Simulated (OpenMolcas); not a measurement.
**Sn³⁺: multiconfigurational calculation**

Sn³⁺. Computed at this level: state-averaged CASSCF, active space 1 electron in the shells 5s 5p, basis ANO-R1, X2C scalar Hamiltonian, spin-orbit coupling by RASSI with atomic mean-field integrals (OpenMolcas).

Log (extracts):
```
--- SEWARD ---
Basis set label: SN.ANO-R...6S5P3D1F.

      Electronic valence basis set:
      ------------------
      Associated Effective Charge  50.000000 au
      Associated Actual Charge     50.000000 au
      Nuclear Model: Finite nucleus - Gaussian distribution
        Gaussian exponent, Xi/bohr**(-2):  1.90677E+08

      Shell  nPrim  nBasis  Cartesian Spherical Contaminant
         s      23       6        X
         p      18       5        X
         d      12       3                 X
         f       6       1                 X
                  Relativistic X2C integrals
                  Atomic mean-field integrals
--- RASSCF ---
Wave function specifications:
      -----------------------------

      Number of closed shell electrons          46
      Number of electrons in active shells       1
      Max number of holes in RAS1 space          0
      Max nr of electrons in RAS3 space          0
      Number of inactive orbitals               23
      Number of active orbitals                  4
      Number of secondary orbitals              16
      Spin quantum number                      0.5
      State symmetry                             1
Orbital specifications:
      -----------------------

      Symmetry species                           1   2
                                                ag  au
      Frozen orbitals                            0   0
      Inactive orbitals                         14   9
      Active orbitals                            1   3
      RAS1 orbitals                              0   0
      RAS2 orbitals                              1   3
      RAS3 orbitals                              0   0
      Secondary orbitals                         6  10
      Deleted orbitals                           0   0
      Number of basis functions                 21  22
      Number of CSFs                             1
      Number of root(s) required                 1
      Iter CI   SX   CI       RASSCF       Energy    max ROT     max BLB   max BLB  Level Ln srch  Step   QN
          iter iter root      energy       change     param      element    value   shift minimum  type update
 Nr of preliminary CI iterations:   1
 ###############################################################################
 ###############################################################################
 ###                                                                         ###
 ###                                                                         ###
 ###    WARNING: Problems in orbital optimization.                           ###
 ###                                                                         ###
 ###                                                                         ###
 ###############################################################################
 ###############################################################################
  Warning: In symmetry  2, orbital p=  10 has diagonal density matrix element D(p,p) close to zero. D(p,p)=  0.000000E+00
  Warning: In symmetry  2, orbital p=  11 has diagonal density matrix element D(p,p) close to zero. D(p,p)=  0.000000E+00
        ...
  Warning: In symmetry  2, orbital p=  10 has diagonal density matrix element D(p,p) close to zero. D(p,p)=  0.000000E+00
  Warning: In symmetry  2, orbital p=  11 has diagonal density matrix element D(p,p) close to zero. D(p,p)=  0.000000E+00
  Warning: In symmetry  2, orbital p=  12 has diagonal density matrix element D(p,p) close to zero. D(p,p)=  0.000000E+00
        4   1    1    1  -172.00807742   -1.09E-11   0.00E+00    7  13 2 -2.54E-08   0.50   0.00    SX    NO
      Convergence after  4 iterations
        5   1    1    1  -172.00807742    9.09E-12   0.00E+00    7  13 2 -2.54E-08   0.50   0.00    SX    NO
      Natural orbitals and occupation numbers for root  1
      sym 1:   1.000000
      sym 2:   0.000000   0.000000   0.000000
::    RASSCF root number  1 Total energy:  -6172.00807742
--- RASSCF ---
Wave function specifications:
      -----------------------------

      Number of closed shell electrons          46
      Number of electrons in active shells       1
      Max number of holes in RAS1 space          0
      Max nr of electrons in RAS3 space          0
      Number of inactive orbitals               23
      Number of active orbitals                  4
      Number of secondary orbitals              16
      Spin quantum number                      0.5
      State symmetry                             2
Orbital specifications:
      -----------------------

      Symmetry species                           1   2
                                                ag  au
      Frozen orbitals                            0   0
      Inactive orbitals                         14   9
      Active orbitals                            1   3
      RAS1 orbitals                              0   0
      RAS2 orbitals                              1   3
      RAS3 orbitals                              0   0
      Secondary orbitals                         6  10
      Deleted orbitals                           0   0
      Number of basis functions                 21  22
      Number of CSFs                             3
      Number of root(s) required                 3
      Iter CI   SX   CI       RASSCF       Energy    max ROT     max BLB   max BLB  Level Ln srch  Step   QN
          iter iter root      energy       change     param      element    value   shift minimum  type update
 Nr of preliminary CI iterations:   1
 ###############################################################################
 ###############################################################################
 ###                                                                         ###
 ###                                                                         ###
 ###    WARNING: Problems in orbital optimization.                           ###
 ###                                                                         ###
 ###                                                                         ###
 ###############################################################################
 ###############################################################################
  Warning: In symmetry  1, orbital p=  15 has diagonal density matrix element D(p,p) close to zero. D(p,p)=  0.000000E+00
      Total energies have been shifted. Add                -6000.00 au
        ...
 ###############################################################################
 ###############################################################################
  Warning: In symmetry  1, orbital p=  15 has diagonal density matrix element D(p,p) close to zero. D(p,p)=  0.000000E+00
        4   1    1    0  -171.68919365    1.82E-12   0.00E+00    9  15 1  2.06E-08   0.50   0.00    SX    NO
      Convergence after  4 iterations
        5   1    1    0  -171.68919365    0.00E+00   0.00E+00    9  15 1  2.06E-08   0.50   0.00    SX    NO
      Natural orbitals and occupation numbers for root  1
      sym 1:   0.000000
      sym 2:   1.000000   0.000000   0.000000
      Natural orbitals and occupation numbers for root  2
      sym 1:   0.000000
      sym 2:   0.000000   1.000000   0.000000
      Natural orbitals and occupation numbers for root  3
      sym 1:   0.000000
      sym 2:   0.000000   0.000000   1.000000
::    RASSCF root number  1 Total energy:  -6171.68919365
::    RASSCF root number  2 Total energy:  -6171.68919365
::    RASSCF root number  3 Total energy:  -6171.68919365
--- RASSI ---
SPIN-FREE ENERGIES:
  (Shifted by EMIN (a.u.) =      -6172.0080774170)

 SF State       Relative EMIN(au)   Rel lowest level(eV)    D:o, cm**(-1)      L_eff

     1             0.0000000000        0.0000000000              0.0000         0.0
     2             0.3188837716        8.6772694762          69986.8982         1.0
     3             0.3188837716        8.6772694762          69986.8982         1.0
     4             0.3188837716        8.6772694762          69986.8982         1.0
     Dipole printing threshold changed to   1.00000000E+00

++ Dipole transition strengths (spin-free states):
   -----------------------------------------------
     for osc. strength at least  1.00000000E+00

  ( Max oscillator strength is only   0.40419220918741294      )
--
Eigenvalues of complex Hamiltonian:
   -----------------------------------
  (Shifted by EMIN (a.u.) =      -6172.0080774170)

 SO State       Relative EMIN(au)   Rel lowest level(eV)    D:o, cm**(-1)     J-value

     1             0.0000000000        0.0000000000              0.0000         0.4
     2             0.0000000000        0.0000000000              0.0000         0.4
     3             0.2997088034        8.1554920111          65778.4791         0.4
     4             0.2997088034        8.1554920111          65778.4791         0.4
     5             0.3284712557        8.9381582088          72091.1078         1.4
     6             0.3284712557        8.9381582088          72091.1078         1.4
     7             0.3284712557        8.9381582088          72091.1078         0.8
     8             0.3284712557        8.9381582088          72091.1078         0.8
Weights of the five most important spin-orbit-free states for each spin-orbit state.

 SO State  Total energy (au)           Spin-free states, spin, and weights
 -------------------------------------------------------------------------------------------------------
    1         0.000000       1 0.5  1.0000    4 0.5  0.0000    3 0.5  0.0000    2 0.5  0.0000
    2         0.000000       1 0.5  1.0000    4 0.5  0.0000    3 0.5  0.0000    2 0.5  0.0000
    3         0.299709       4 0.5  0.3333    3 0.5  0.3333    2 0.5  0.3333    1 0.5  0.0000
    4         0.299709       4 0.5  0.3333    3 0.5  0.3333    2 0.5  0.3333    1 0.5  0.0000
    5         0.328471       4 0.5  0.6667    3 0.5  0.1667    2 0.5  0.1667    1 0.5  0.0000
    6         0.328471       4 0.5  0.6667    3 0.5  0.1667    2 0.5  0.1667    1 0.5  0.0000
    7         0.328471       3 0.5  0.5000    2 0.5  0.5000    4 0.5  0.0000    1 0.5  0.0000
    8         0.328471       3 0.5  0.5000    2 0.5  0.5000    4 0.5  0.0000    1 0.5  0.0000
 -------------------------------------------------------------------------------------------------------
```

Spin-orbit levels, grouped by J and assigned:

```csv
Configuration,Level,E (eV),LS purity (%),Landé g
5s,²S₁/₂,0,100,2.002
5p,²P°₁/₂,8.155,100,0.666
5p,²P°₃/₂,8.938,100,1.334
```

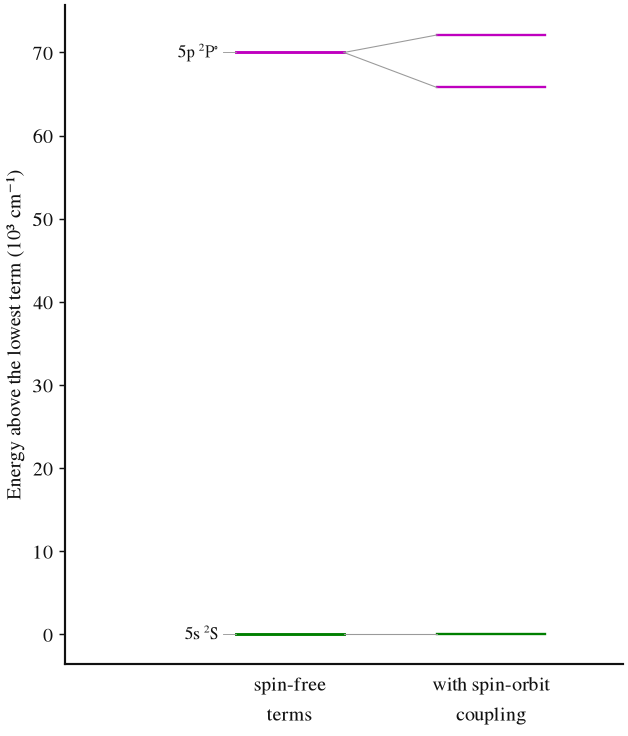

Terms of Sn IV (Sn³⁺) without and with spin-orbit coupling; the J values are left off. 5s ²S (at 0) gives the one level J = 1/2; 5p ²P° (at 70,000 cm⁻¹) splits over 6,310 cm⁻¹ into J = 1/2, 3/2 from the bottom up (normal). The ground level lies 0 below the lowest term.

The input:
```
&GATEWAY
Coord
1

Sn 0.0 0.0 0.0
Basis=ANO-R1
Group=XYZ
NoMove
AngMom=0.0 0.0 0.0
AMFI
&SEWARD
&RASSCF
FileOrb=start.orb
Symmetry=1
Spin=2
nActEl=1 0 0
Inactive=14 9
Ras2=1 3
CIRoot=1 1 1
SDav=1
CIMx=300
Iter=120 100
PrWF=0.3
OrbListing=Nothing
MaxOrb=0
Atom
>>> COPY $Project.JobIph JOB001
&RASSCF
FileOrb=start.orb
Symmetry=2
Spin=2
nActEl=1 0 0
Inactive=14 9
Ras2=1 3
CIRoot=3 3 1
SDav=3
CIMx=300
Iter=120 100
PrWF=0.3
OrbListing=Nothing
MaxOrb=0
Atom
>>> COPY $Project.JobIph JOB002
&RASSI
NrOfJobIphs=2 1 3
1
1 2 3
IphNames
JOB001
JOB002
EJob
SpinOrbit
DIPRint=1.0
SOCoupling=1000.0
Subsets=2
MEES
Property=10
'ANGMOM' 1 'ANGMOM' 2 'ANGMOM' 3 'MLTPL  1' 1 'MLTPL  1' 2 'MLTPL  1' 3
'AMFI' 1 'AMFI' 2 'AMFI' 3 'MLTPL  2' 6
SOProperty=3
'ANGMOM' 1 'ANGMOM' 2 'ANGMOM' 3
```

The file start.orb holds starting orbitals from an earlier step. A driver script formed the levels outside the program, from RASSI's spin-orbit matrix and the active-space energies, averaged over the components of each term or state.

Command:
```bash
OMP_NUM_THREADS=1 MOLCAS_MEM=2252 MOLCAS_PROJECT=a pymolcas a.inp > a.log  # once for each step of the input, in one work folder
```

Key numbers:

- outcome: converged
- lowest level: 5s ²S₁/₂
- first excited level: 5p ²P°₁/₂, 65,778 cm⁻¹ (measured: 69,564)
- energy of the lowest spin-free term: −6172.00808 hartree
- energy of the lowest spin-orbit level: −6172.00808 hartree
- largest spread among components of a term: 0.0 cm⁻¹
- hardware: 1 thread of Intel Xeon @ 2.90GHz (Ice Lake), 360 GiB of memory available, shared host
- wall time: 7.8 s

Remarks:

Limits: small basis contracted for the neutral atom, rough for a high charge.
